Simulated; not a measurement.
# BPt2(001) (P6_3/mmc bulk, the cell from a database of computed structures, not from a measurement, 9 atomic planes (those closer than 0.6 Å count as one), 13 Å, Pt-terminated): simulated STM

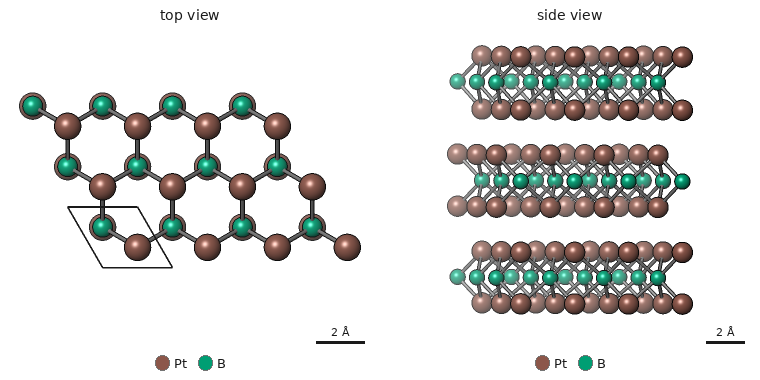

The relaxed structure from above and from the side.

All numbers here come from DFT PBE, scalar-relativistic, plane waves, PAW. Cutoff 420 eV, 21 × 21 k-points, Gaussian smearing 0.1 eV, dipole correction. The slab is a cut without reconstruction beyond its cell, at the source's lattice constants, with its lower half held fixed and the rest relaxed. No spin polarisation; a magnetic state wasn't tried and may lie lower. Spin–orbit coupling is left out; with Pt it can shift levels and gaps. The run couldn't confirm all of its levels under its output density. The run warns that the functional's potential is rough in the thin density of the vacuum, where the tip is; weak contrasts and barriers may feel it.

Tersoff–Hamann simulation (s-wave tip); biases are sample biases. Bias windows are sharp sums over the levels of the k mesh.

The calculation's input:

```yaml
crystal:
  lattice:
    - [2.9283123, 0.0, 0.0]
    - [-1.46415615, 2.53599284, 0.0]
    - [0.0, 0.0, 31.1286887428]
  atoms:
    - { symbol: Pt, position: [0.6666666665, 0.3333333335, 0.2891223615] }
    - { symbol: B, position: [0.3333333335, 0.6666666669, 0.3336387412] }
    - { symbol: Pt, position: [0.6666666665, 0.3333333335, 0.3781551109] }
    - { symbol: Pt, position: [0.3333333335, 0.6666666669, 0.4554836303] }
    - { symbol: B, position: [0.6666666665, 0.3333333335, 0.5004800293] }
    - { symbol: Pt, position: [0.3333333335, 0.6666666669, 0.5454025217] }
    - { symbol: Pt, position: [0.6666666665, 0.3333333335, 0.623277807] }
    - { symbol: B, position: [0.3333333335, 0.6666666669, 0.670605742] }
    - { symbol: Pt, position: [0.6666666665, 0.3333333335, 0.7149143363] }
basis:
  ecutwfc: 420.0
  fft_grid_basis: typed
kpoints:
  mp_grid: { grid: [21, 21, 1] }
hamiltonian:
  xc: pbe
  pseudopotentials: { kind: paw }
scf:
  occupations: { method: gaussian, width: 0.1 }
output:
  forces: true
  eigenvalues: true
  band_densities:
    - { e_range: [-2.0, -1.0] }
    - { e_range: [-1.0, -0.5] }
    - { e_range: [-0.5, -0.25] }
    - { e_range: [-0.25, 0.0] }
    - { e_range: [0.0, 0.25] }
    - { e_range: [0.25, 0.5] }
    - { e_range: [0.5, 1.0] }
    - { e_range: [1.0, 1.5] }
  band_residual_tolerance: 1.0e-05
  write_potential: true
  elf: true
  write_density: true
  volumetric_format: npy
efield:
  axis: 3
  dipole_correction: true
  ramp_width: 0.04
checkpoint:
  read: start.run
  write: ck
  compress: false
  write_wavefunctions: false
  write_every: 100000
```

Command:

```sh
dft run input.yaml --threads 1 --pin off --max-ram 2211MiB --backend cpu --events-out ev --progress --plain --runs-dir out
```

This last single point, started from the relaxation's saved density, took 2.6 min on 1 thread of Arm Neoverse V1, with other jobs on the host, peak memory 0.76 GiB.

## 1. One image

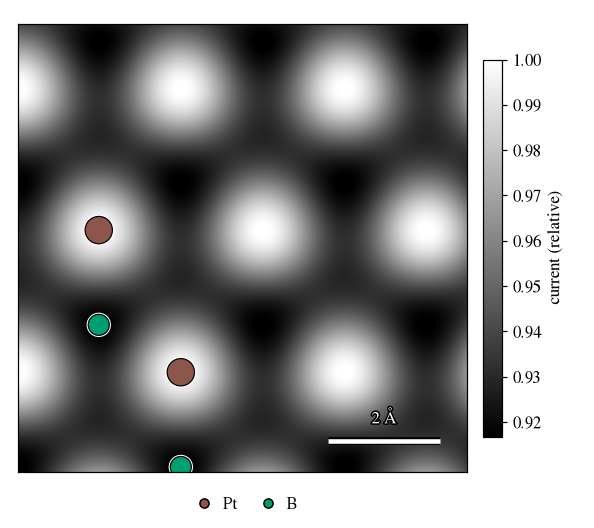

Constant-height image 4.5 Å above the topmost atom of this surface, sample bias −0.25 V. The atoms seen from above are drawn over one corner (deeper ones smaller).

**Which atoms or sites appear bright, which dark, and how strong is the contrast?**

The brightest spots lie over the top Pt atoms; the darkest points are over the B atoms 1.4 Å below the top plane. The brightest point carries 1.1 times the current of the darkest. So weak a contrast (1.09 times) depends on the k-mesh and on the tip.

## 2. Approach curves

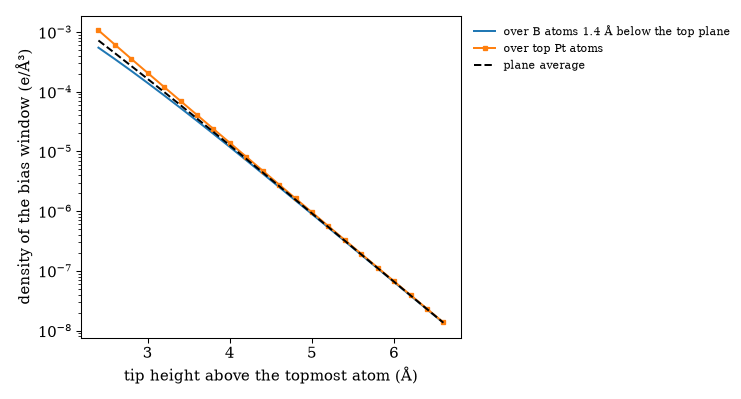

Approach curves over this surface at a sample bias of +0.50 V.

**How fast does the current decay, and what apparent barrier height does that imply?**

Near 4 Å the plane average falls as exp(−2.60 z/Å), a factor of 13 per ångström, which gives an apparent barrier of 6.4 eV (0.952 eV Å² times the slope squared). The vacuum level lies 5.29 eV above zero bias. The upper edge of the window lies 4.79 eV under it. The apparent barrier is above 4.79 eV. At 4 Å the 0.25 eV of states nearest the upper edge carry 29 % of the density. The value exceeds even the 5.29 eV between the vacuum level and the deepest states of the window, so their depth alone doesn't explain it. States away from the zone centre decay faster, since their momentum along the surface adds to the barrier, and that may account for the rest.

## 3. States by depth

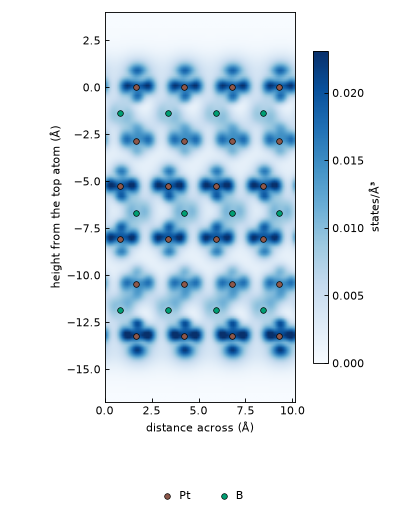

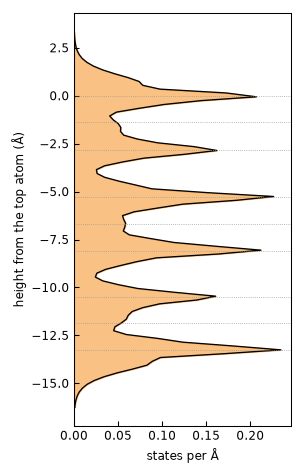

Density of all states between −0.25 and 0.00 eV (zero: the Fermi level) of this surface: side view, averaged along the second cell vector, and the full density summed over planes, the part near the nuclei included (dotted lines mark the atomic planes).

The first picture shows the smooth PAW orbitals' density alone, which lacks about 23 % of these states' charge, near the nuclei; the shares below count all of it.

**Where in the slab do these states sit?**

The window holds 1.4 states per cell. Shares by plane (space cut midway between planes), top to bottom: Pt 16 %, B 5 %, Pt 11 %, Pt 15 %, B 5 %, Pt 14 %, Pt 11 %, B 5 %, Pt 18 %; the outer planes' shares include the vacuum, and density in a gap between layers is shared out between the planes on either side. The outer planes of both faces hold more than their share.
